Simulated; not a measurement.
## Charge state −1 of Al_Zn in ZnO (P6_3mc)

Aim: the structure, spin and electronic states of Al_Zn in ZnO (P6_3mc) with charge −1. The model is a cell of 72 host atoms with 1 Zn taken out and 1 Al put in.

Calculated with an electronic-structure code; plane-wave PAW DFT, r2SCAN; relaxation and single points of a defect supercell at fixed charge in a uniform background.

## 1. Starting point

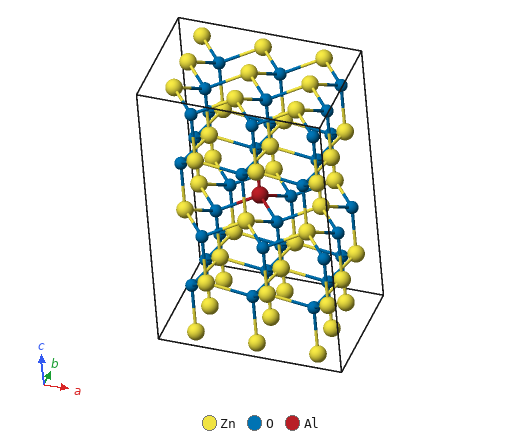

The cell as given, slightly off an axis (zinc yellow, oxygen blue, aluminium red). Some periodic images of atoms are drawn too.

The cell holds 72 atoms: 35 Zn, 36 O and 1 Al. Its edges and angles: a = 9.705 Å, b = 9.705 Å, c = 10.424 Å, α = 90.0°, β = 90.0°, γ = 120.0°. It derives from ZnO (space group P6_3mc). Nearest the centre at fractional (0.444, 0.556, 0.500): Al38 at 0.00 Å, O11 at 1.97 Å, O43 at 1.97 Å, O35 at 1.97 Å, O40 at 1.98 Å, Zn9 at 3.21 Å, Zn41 at 3.21 Å, Zn13 at 3.21 Å. The cell carries charge −1.

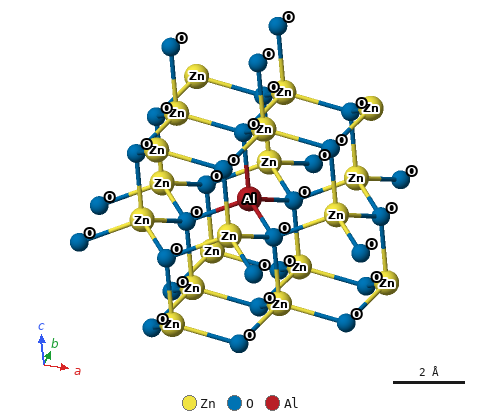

The atoms within 5 Å of the centre.

Coordinates:

```xyz
72
Lattice="9.7047 0.0000 0.0000 -4.8523 8.4045 0.0000 0.0000 0.0000 10.4244" Properties=species:S:1:pos:R:3 pbc="T T T"
Zn    1.6174    0.9338    2.6083
Zn    0.0000    1.8677    0.0022
O     1.6174    0.9338    4.5862
O     0.0000    1.8677    1.9801
Zn    1.6174    0.9338    7.8205
Zn    0.0000    1.8677    5.2144
O     1.6174    0.9338    9.7984
O     0.0000    1.8677    7.1923
Zn    0.0000    3.7353    2.6083
Zn   -1.6174    4.6692    0.0022
O     0.0000    3.7353    4.5862
O    -1.6174    4.6692    1.9801
Zn    0.0000    3.7353    7.8205
Zn   -1.6174    4.6692    5.2144
O     0.0000    3.7353    9.7984
O    -1.6174    4.6692    7.1923
Zn   -1.6174    6.5368    2.6083
Zn   -3.2349    7.4707    0.0022
O    -1.6174    6.5368    4.5862
O    -3.2349    7.4707    1.9801
Zn   -1.6174    6.5368    7.8205
Zn   -3.2349    7.4707    5.2144
O    -1.6174    6.5368    9.7984
O    -3.2349    7.4707    7.1923
Zn    4.8523    0.9338    2.6083
Zn    3.2349    1.8677    0.0022
O     4.8523    0.9338    4.5862
O     3.2349    1.8677    1.9801
Zn    4.8523    0.9338    7.8205
Zn    3.2349    1.8677    5.2144
O     4.8523    0.9338    9.7984
O     3.2349    1.8677    7.1923
Zn    3.2349    3.7353    2.6083
Zn    1.6174    4.6692    0.0022
O     3.2349    3.7353    4.5862
O     1.6174    4.6692    1.9801
Zn    3.2349    3.7353    7.8205
Al    1.6174    4.6692    5.2144
O     3.2349    3.7353    9.7984
O     1.6174    4.6692    7.1923
Zn    1.6174    6.5368    2.6083
Zn    0.0000    7.4707    0.0022
O     1.6174    6.5368    4.5862
O     0.0000    7.4707    1.9801
Zn    1.6174    6.5368    7.8205
Zn    0.0000    7.4707    5.2144
O     1.6174    6.5368    9.7984
O     0.0000    7.4707    7.1923
Zn    8.0872    0.9338    2.6083
Zn    6.4698    1.8677    0.0022
O     8.0872    0.9338    4.5862
O     6.4698    1.8677    1.9801
Zn    8.0872    0.9338    7.8205
Zn    6.4698    1.8677    5.2144
O     8.0872    0.9338    9.7984
O     6.4698    1.8677    7.1923
Zn    6.4698    3.7353    2.6083
Zn    4.8523    4.6692    0.0022
O     6.4698    3.7353    4.5862
O     4.8523    4.6692    1.9801
Zn    6.4698    3.7353    7.8205
Zn    4.8523    4.6692    5.2144
O     6.4698    3.7353    9.7984
O     4.8523    4.6692    7.1923
Zn    4.8523    6.5368    2.6083
Zn    3.2349    7.4707    0.0022
O     4.8523    6.5368    4.5862
O     3.2349    7.4707    1.9801
Zn    4.8523    6.5368    7.8205
Zn    3.2349    7.4707    5.2144
O     4.8523    6.5368    9.7984
O     3.2349    7.4707    7.1923
```

The host's dielectric constants go in as inputs: (5.30, 5.30, 5.34) for the electrons alone, (10.07, 10.07, 10.93) with the ions, from a response run on this crystal (DFPT, PBEsol) at that run's own cell.

The cell's shortest repeat is 9.7 Å.

## 2. Relaxing the atoms, r2SCAN

Each atom starts 0.05 Å or so off its site in a random direction: a symmetric start keeps its symmetry, and would miss off-centre moves and Jahn–Teller distortions. Forces are taken at one point at (¼, ¼, ¼). The cell holds 1 electron more than the neutral one, with a uniform background that keeps it neutral on the whole.

qm1.relax/input.yaml reads:

```yaml
crystal:
  lattice:
    - [3.23489549, 0.0, 0.0]
    - [-1.61744775, 2.80150168, 0.0]
    - [0.0, 0.0, 5.2122085]
  atoms:
    - { symbol: Zn, position: [0.66666667, 0.33333333, 0.50041752] }
    - { symbol: Zn, position: [0.33333333, 0.66666667, 0.00041752] }
    - { symbol: O, position: [0.66666667, 0.33333333, 0.87989248] }
    - { symbol: O, position: [0.33333333, 0.66666667, 0.37989248] }
  supercell: [3, 3, 2]
  defects: [{ substitution: { at: 37, symbol: Al } }]
total_charge: -1
basis:
  ecutwfc: 500
  xc_grid: 2
hamiltonian:
  xc: r2scan
  pseudopotentials: { kind: paw, paw: { folder: soft_1 } }
kpoints:
  mp_grid: { grid: [1, 1, 1], shift: [0.25, 0.25, 0.25] }
scf:
  occupations: { method: fixed }
  max_iter: 80
output:
  forces: true
  charged_corrections: { epsilon: [5.3, 5.3, 5.34], static_epsilon: [10.07, 10.07, 10.93] }
relax:
  f_tol: 0.02
  max_steps: 80
  random_displacement: { amplitude: 0.05, seed: 1236 }
checkpoint:
  write: "../qm1.relax.run"
  compress: false
  write_wavefunctions: true
  write_every: 100000
```

Started as:

```sh
> dft run input.yaml --threads 4 --pin off --max-ram 15073MiB --backend cpu --events-out ev --progress --plain --runs-dir out
```

Numbers of over 12 decimals in the logs are rounded to 6 here.

Log:

```text
[... repeated set-up lines and file paths are left out, and long positions are rounded to six places ...]
Engine: dft, aarch64-unknown-linux-gnu
Pseudopotentials: kind: paw
Pseudopotential: Zn, paw, valence charge 12, recommended cutoff 500 eV (meta_gga), soft_1/Zn.paw
Pseudopotential: O, paw, valence charge 6, recommended cutoff 500 eV (meta_gga), soft_1/O.paw
Pseudopotential: Al, paw, valence charge 3, recommended cutoff 500 eV (meta_gga), soft_1/Al.paw
Functional definition: r2SCAN
  parameter k0 = 0.174
  parameter k1 = 0.065
  parameter a1 = 4.9479
  exchange = r2scan_x(k0 = k0, k1 = k1, a1 = a1)
  correlation = r2scan_c
Crystal: 72 atoms, lattice volume = 850.248 Å³
Basis set: ecut = 500 eV, 21561 PW (Γ), exchange–correlation on 144×144×160 points (8 copies of the dense FFT grid, shifted against one another)
Bands: 392, of which v1, the nominal top of the filled ones, is band 320 counted from 1 (319 counted from 0)
Symmetry: 1 space group operations
k-points: 1
Non-local potential: Zn, projectors of the file, l = 0: 2, l = 1: 2, l = 2: 3, l = 3: 1
Non-local potential: O, projectors of the file, l = 0: 2, l = 1: 2, l = 2: 1
Non-local potential: Al, projectors of the file, l = 0: 2, l = 1: 2, l = 2: 1
PAW form: soft (Blöchl's): semilocal exchange-correlation on the pseudo side does not see the compensation charge
PAW frozen core: Zn, regenerated for the run's functional (the file was generated under x = pbe(κ = 0.804, μ = 0.219515), c = pbe(β = 0.066725))
PAW frozen core: O, regenerated for the run's functional (the file was generated under x = pbe(κ = 0.804, μ = 0.219515), c = pbe(β = 0.066725))
PAW frozen core: Al, regenerated for the run's functional (the file was generated under x = pbe(κ = 0.804, μ = 0.219515), c = pbe(β = 0.066725))
PAW one-centre angular grid: Zn, 590 points (default); XC on 160 Gauss nodes
PAW one-centre angular grid: O, 302 points (default); XC on 160 Gauss nodes
PAW one-centre angular grid: Al, 302 points (default); XC on 160 Gauss nodes
Initial density: superposition of atomic densities (chi_scale 0.1, normalization cell, long waves kept (reshape's long-wave potential 0.22 eV rms))
Initial wavefunctions: pseudopotential atomic-orbital guess
Functional: x = r2scan, c = r2scan; τ floored in thin density (d = 2e-4 eV/Å³)
SCF iter   1: F=—  HF=-137438.766001 eV  |F-HF|=—  |Δ(HF+E_count)|=         —  Δρ=1.17e-1  dr2=6.35e1  dr2_τ=1.59e0  ethr=3.10e-3  ⟨swp⟩=5.0  Hψ=1429  notcnv=0  defer=70
preconditioner: auto → Resta (q_TF=auto, 2.602 Å⁻¹)  ε∞=5.7  [insulator: Δε(μ)=0.839 eV  Ē_g=14.834 eV  n_scr=242 (ndim 8)  ℏωp=32.2 eV  f_vac=0.000  ε∞_Penn≈5.7]
SCF iter   2: F=—  HF=-137424.088475 eV  |F-HF|=—  |Δ(HF+E_count)|=    1.47e1  Δρ=2.88e-2  dr2=6.69e0  dr2_τ=2.88e-1  ethr=3.10e-3  ⟨swp⟩=3.0  Hψ=718  notcnv=0  defer=70
SCF iter   3: F=—  HF=-137423.345106 eV  |F-HF|=—  |Δ(HF+E_count)|=   7.43e-1  Δρ=2.06e-2  dr2=3.06e0  dr2_τ=6.91e-2  ethr=1.05e-3  ⟨swp⟩=2.0  Hψ=611  notcnv=0  defer=70
SCF iter   4: F=—  HF=-137423.306271 eV  |F-HF|=—  |Δ(HF+E_count)|=   3.88e-2  Δρ=7.86e-3  dr2=2.50e-1  dr2_τ=1.02e-2  ethr=4.78e-4  ⟨swp⟩=3.0  Hψ=613  notcnv=0  defer=70
SCF iter   5: F=—  HF=-137423.481404 eV  |F-HF|=—  |Δ(HF+E_count)|=   1.75e-1  Δρ=3.52e-3  dr2=9.32e-2  dr2_τ=6.20e-3  ethr=3.91e-5  ⟨swp⟩=2.0  Hψ=749  notcnv=0  defer=70
SCF iter   6: F=—  HF=-137423.455868 eV  |F-HF|=—  |Δ(HF+E_count)|=   2.55e-2  Δρ=1.32e-3  dr2=8.34e-3  dr2_τ=8.48e-5  ethr=1.46e-5  ⟨swp⟩=2.0  Hψ=647  notcnv=0  defer=70
SCF iter   7: F=—  HF=-137423.460096 eV  |F-HF|=—  |Δ(HF+E_count)|=   4.23e-3  Δρ=5.09e-4  dr2=1.63e-3  dr2_τ=8.53e-5  ethr=1.30e-6  ⟨swp⟩=2.0  Hψ=647  notcnv=0  defer=70
SCF iter   8: F=—  HF=-137423.459860 eV  |F-HF|=—  |Δ(HF+E_count)|=   2.37e-4  Δρ=2.28e-4  dr2=2.64e-4  dr2_τ=1.92e-5  ethr=2.55e-7  ⟨swp⟩=2.0  Hψ=641  notcnv=0  defer=70
SCF iter   9: F=—  HF=-137423.459776 eV  |F-HF|=—  |Δ(HF+E_count)|=   8.40e-5  Δρ=5.83e-5  dr2=2.24e-5  dr2_τ=1.25e-6  ethr=4.13e-8  ⟨swp⟩=2.0  Hψ=645  notcnv=0  defer=70
SCF iter  10: F=-137423.459771 eV  HF=-137423.459777 eV  |F-HF|=5.62e-6  |Δ(HF+E_count)|=   1.53e-6  Δρ=3.64e-5  dr2=8.10e-6  dr2_τ=7.01e-7  ethr=1.56e-9  ⟨swp⟩=4.0  Hψ=1320  notcnv=0
SCF 1 converged in 10 iterations: F = -137423.459771 eV  dr2 = 8.10e-6
  greatest PAW one-centre occupation: 0.987 electrons in one spin orbital (limit 2), on the Zn atom at site 17 (counted from 0), in its partial waves of l = 2
relax step   1: F+E_penalty+E_count = -137423.45977148 eV  Δ(F+E_penalty+E_count) = +0.000e0 eV  max|allowed force component| = 2.799e0 eV/Å  Δτ_max = 0.0000 Å  (10 SCF iters, dr2 threshold 1.00e-5 eV, accepted)
[... the SCF cycles and remarks between the steps are left out from here to the last step ...]
relax step   2: F+E_penalty+E_count = -137424.93908235 eV  Δ(F+E_penalty+E_count) = -1.479e0 eV  max|allowed force component| = 2.002e0 eV/Å  Δτ_max = 0.0979 Å  (6 SCF iters, dr2 threshold 1.00e-4 eV, accepted)
relax step   3: F+E_penalty+E_count = -137425.94711581 eV  Δ(F+E_penalty+E_count) = -1.008e0 eV  max|allowed force component| = 2.046e-1 eV/Å  Δτ_max = 0.1271 Å  (7 SCF iters, dr2 threshold 1.00e-4 eV, accepted)
relax step   4: F+E_penalty+E_count = -137425.96640861 eV  Δ(F+E_penalty+E_count) = -1.929e-2 eV  max|allowed force component| = 1.063e-1 eV/Å  Δτ_max = 0.0366 Å  (7 SCF iters, dr2 threshold 2.62e-6 eV, accepted)
relax step   5: F+E_penalty+E_count = -137425.97378466 eV  Δ(F+E_penalty+E_count) = -7.376e-3 eV  max|allowed force component| = 1.906e-2 eV/Å  Δτ_max = 0.0112 Å  (7 SCF iters, dr2 threshold 7.06e-7 eV, accepted)
iter 1 solved again at ethr=9.20e-12 eV; its pass at ethr=3.10e-3 eV (dr2=5.89e-8 eV) is discarded
SCF iter   1: F=—  HF=-137425.973785 eV  |F-HF|=—  |Δ(HF+E_count)|=         —  Δρ=3.00e-6  dr2=5.90e-8  dr2_τ=3.03e-9  ethr=9.20e-12  ⟨swp⟩=1.0  Hψ=989  notcnv=0  defer=67
SCF iter   2: F=-137425.973785 eV  HF=-137425.973785 eV  |F-HF|=5.82e-10  |Δ(HF+E_count)|=   7.10e-9  Δρ=1.64e-6  dr2=2.13e-8  dr2_τ=8.53e-10  ethr=9.20e-12  ⟨swp⟩=3.0  Hψ=1036  notcnv=0
SCF 6 converged in 2 iterations: F = -137425.973785 eV  dr2 = 2.13e-8
relax step   6: F+E_penalty+E_count = -137425.97378468 eV  Δ(F+E_penalty+E_count) = -1.391e-8 eV  max|allowed force component| = 1.904e-2 eV/Å  Δτ_max = 0.0000 Å  (2 SCF iters, accepted)
NSCF: frozen V_eff on 1 k-points
the band table was solved once a step of the walk had ended and its energy, with any forces and stress, was formed, with the checks that follow a solve (1529 applications of the Hamiltonian). They found nothing against the state; [...]
iter 1 solved again at ethr=3.34e-12 eV; its pass at ethr=3.10e-3 eV (dr2=2.14e-8 eV) is discarded
SCF iter   1: F=—  HF=-137425.973785 eV  |F-HF|=—  |Δ(HF+E_count)|=         —  Δρ=1.64e-6  dr2=2.13e-8  dr2_τ=8.55e-10  ethr=3.34e-12  ⟨swp⟩=3.0  Hψ=1455  notcnv=0
SCF iter   2: F=-137425.973785 eV  HF=-137425.973785 eV  |F-HF|=8.73e-11  |Δ(HF+E_count)|=   3.38e-9  Δρ=9.74e-7  dr2=9.65e-9  dr2_τ=2.04e-10  ethr=3.33e-12  ⟨swp⟩=2.0  Hψ=716  notcnv=0
SCF 7 converged in 2 iterations: F = -137425.973785 eV  dr2 = 9.65e-9
NSCF: frozen V_eff on 1 k-points
the band table was solved once a step of the walk had ended and its energy, with any forces and stress, was formed, with the checks that follow a solve (1104 applications of the Hamiltonian). They found nothing against the state; [...]
SCF converged after 2 iterations
Free energy (F): -137425.973785 eV
Harris-Foulkes:  -137425.973785 eV  (|F-HF|=8.73e-11)
Internal energy: -137425.973785 eV  (E = F + TS)
E sigma→0 (E₀):  -137425.973785 eV
Fermi energy:    9.417780 eV
--- Per-component energies (eV) ---
  E_band       = 808.093489
  E_kinetic    = 11238.819484
  E_local      = -78769.170720  (includes V_loc(G=0)·N_el)
  E_nonlocal   = 30990.955552
  E_hartree    = 29769.246602
  E_xc         = -5023.503829
  E_vxc        = -5485.642743  (∫ρ·V_xc dr)
  E_paw        = -73562.056791  (= ΣΔE_a)
  E_vpaw       = -17028.643377  (= ΣTr[D̂ρ^β])
  E_aug_tail   = 0.011895  (compensation charges beyond the density's cutoff)
  E_vtau       = 323.270281  (kinetic-family band-sum trace: ∫τ·v_τ [+ j·A + Jᵃ·Aᵃ] dr)
  E_ewald      = -52062.674398
  E_core_change = -7.601579  (= ΣΔE_core)
  E_smearing   = -0.000000  (= −TS)
  E_closure    = 0.000000  (closes the sum)
  E_deformation_potential = -14.145437  (in the stress; not in F)
  Σ components = -137425.973785   (vs F -137425.973785, Δ=0.00e0)
--- Forces (eV/Å), atoms counted from 1 ---
  atom   1  Zn    -0.00214078     0.00093657     0.00170757
  atom   2  Zn    -0.00281489     0.00143282     0.00305104
  [... 6 atoms left out ...]
  atom   9  Zn     0.00461539    -0.00027965    -0.00161571
  [... 1 atom left out ...]
  atom  11  O     -0.01900402    -0.00997644    -0.00676969
  [... 1 atom left out ...]
  atom  13  Zn    -0.00005535    -0.00249774     0.00171762
  [... 19 atoms left out ...]
  atom  33  Zn    -0.00403586     0.00167374    -0.00108220
  [... 1 atom left out ...]
  atom  35  O      0.00492418    -0.00105422    -0.00648132
  [... 2 atoms left out ...]
  atom  38  Al    -0.00260499     0.00260656    -0.00211307
  [... 1 atom left out ...]
  atom  40  O      0.00630810     0.00197429     0.01565938
  atom  41  Zn     0.00212808    -0.00228493     0.00055029
  [... 1 atom left out ...]
  atom  43  O     -0.00111817    -0.00363046    -0.00886048
  [... 1 atom left out ...]
  atom  45  Zn     0.00065292     0.00052894     0.00016519
  [... 27 atoms left out ...]
  max |Σ_I F_I| component: 6.60e-3 eV/Å
--- Charged-cell corrections in eV (Makov–Payne, q = -1.000 e, ε = [10.070, 10.070, 10.930]) ---
  F (periodic)     = -137425.973785  (uncorrected; the corrections below are reported, never added to it)
  E_corr1          = +0.209311  (monopole, q²α_M/2ε̄L, of the cell on which ε is isotropic)
  F Makov-Payne    = -137425.764473  (F + E_corr1; no measured alignment; for a localised charge, not one spread in a band: unchecked)
  no potential alignment in this run, which stands beside a crystal: run the host's input off dft write-host-input, and read the two finished runs by dft place-levels (neither reads a slab, a wire or a sheet, whose cell leaves a vacuum)
--- Band table (eV) ---
  k-point 0: bands = ["-12.5932", "-12.1342", "-12.0922", "-12.0773", [... 384 left out ...] "17.6149", "17.7476", "17.7723", "17.7797"]
--- Relaxed structure (6 steps of the walk, 6 accepted, 0 SCFs on fresh bases) ---
  F+E_penalty+E_count = -137425.97378468 eV   max|allowed force component| = 1.904e-2 eV/Å
  atoms:
    - { symbol: Zn, position: [0.221738, 0.111302, 0.249426] }
    - { symbol: Zn, position: [0.111395, 0.223091, 0.000495] }
    [... 6 atoms left out ...]
    - { symbol: Zn, position: [0.222285, 0.445264, 0.250143] }
    [... 1 atom left out ...]
    - { symbol: O, position: [0.242837, 0.454982, 0.445902] }
    [... 1 atom left out ...]
    - { symbol: Zn, position: [0.221040, 0.444542, 0.749792] }
    [... 19 atoms left out ...]
    - { symbol: Zn, position: [0.555203, 0.445292, 0.250186] }
    [... 1 atom left out ...]
    - { symbol: O, position: [0.545725, 0.454790, 0.446200] }
    [... 2 atoms left out ...]
    - { symbol: Al, position: [0.444569, 0.555821, 0.500847] }
    [... 1 atom left out ...]
    - { symbol: O, position: [0.444084, 0.556131, 0.672667] }
    - { symbol: Zn, position: [0.555148, 0.778174, 0.250228] }
    [... 1 atom left out ...]
    - { symbol: O, position: [0.545511, 0.757792, 0.446085] }
    [... 1 atom left out ...]
    - { symbol: Zn, position: [0.555626, 0.779197, 0.749904] }
    [... 27 atoms left out ...]
```

It took 2.7 min on 4 threads of Arm Neoverse V2, shared host; peak memory 2.8 GiB.

Relaxation path:

```
step  energy less that of the first step (eV)  largest force component (eV/Å)
   1                                   0.0000                          2.7987
   2                                  -1.4793                          2.0019
   3                                  -2.4873                          0.2046
   4                                  -2.5066                          0.1063
   5                                  -2.5140                          0.0191
   6                                  -2.5140                          0.0190
```

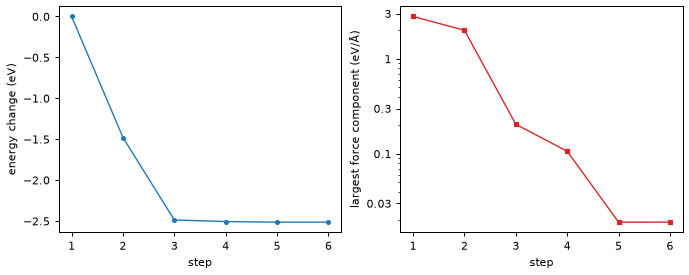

Energy and largest force along the relaxation.

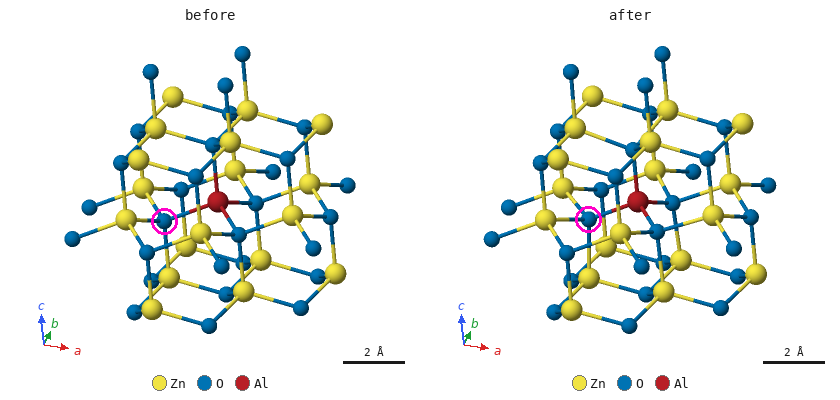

Before and after: the atoms that start within 5 Å of the centre. O11, which moves most, is ringed if it is among them.

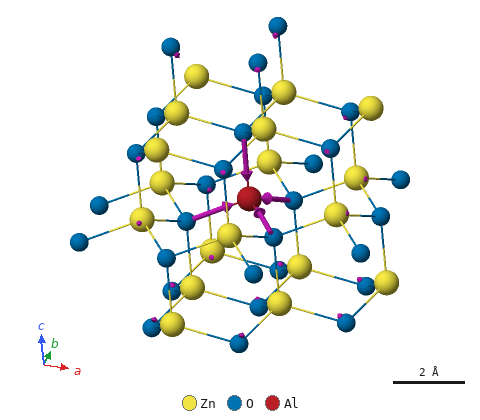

Displacements in the relaxation from the typed sites near the centre, exaggerated, the mean shift taken out; the longest in the cell stands for 0.18 Å.

The atoms that moved most (Å, from the sites as typed, ahead of the random displacement, the mean shift of all atoms taken out):

| atom | dx | dy | dz | length |
| --- | --- | --- | --- | --- |
| O11 | 0.152 | 0.084 | 0.061 | 0.185 |
| O43 | 0.003 | -0.172 | 0.063 | 0.183 |
| O40 | -0.003 | 0.001 | -0.181 | 0.181 |
| O35 | -0.142 | 0.083 | 0.064 | 0.177 |
| O15 | 0.014 | 0.004 | -0.021 | 0.026 |
| O47 | 0.003 | -0.015 | -0.019 | 0.024 |
| O68 | -0.015 | -0.003 | 0.014 | 0.021 |
| O60 | -0.013 | -0.004 | 0.016 | 0.021 |

The largest force component ends at 0.0190 eV/Å, within the tolerance of 0.02 eV/Å. The energy fell by 2.51 eV, counted from the randomly displaced start.

Neighbours of Al38 at the end:

```csv
atom,distance (Å)
O11,1.790
O43,1.791
O40,1.791
O35,1.792
Zn37,3.200
Zn13,3.204
Zn45,3.204
Zn33,3.207
Zn41,3.212
Zn9,3.213
O36,3.227
Zn30,3.241
Zn14,3.242
Zn62,3.242
Zn70,3.242
Zn46,3.243
```

(Continued in part 2 of 2.)

[Logs are printed without paths, hosts, clocks, repeated set-up lines and the standing remarks that a program may print on its own settings, such as how far it seeks lower states.]

[Hosts, paths, dates, database ids (printed as entryN), source tags and the programs' standing remarks are cut or masked in the printed files.]

[A defect's name tells the site on which it was built; relaxed atoms can leave that site.]

[For some hosts the program warned that the k-mesh of the response run may be too coarse for force constants and the static dielectric constant; such warnings are not shown here.]
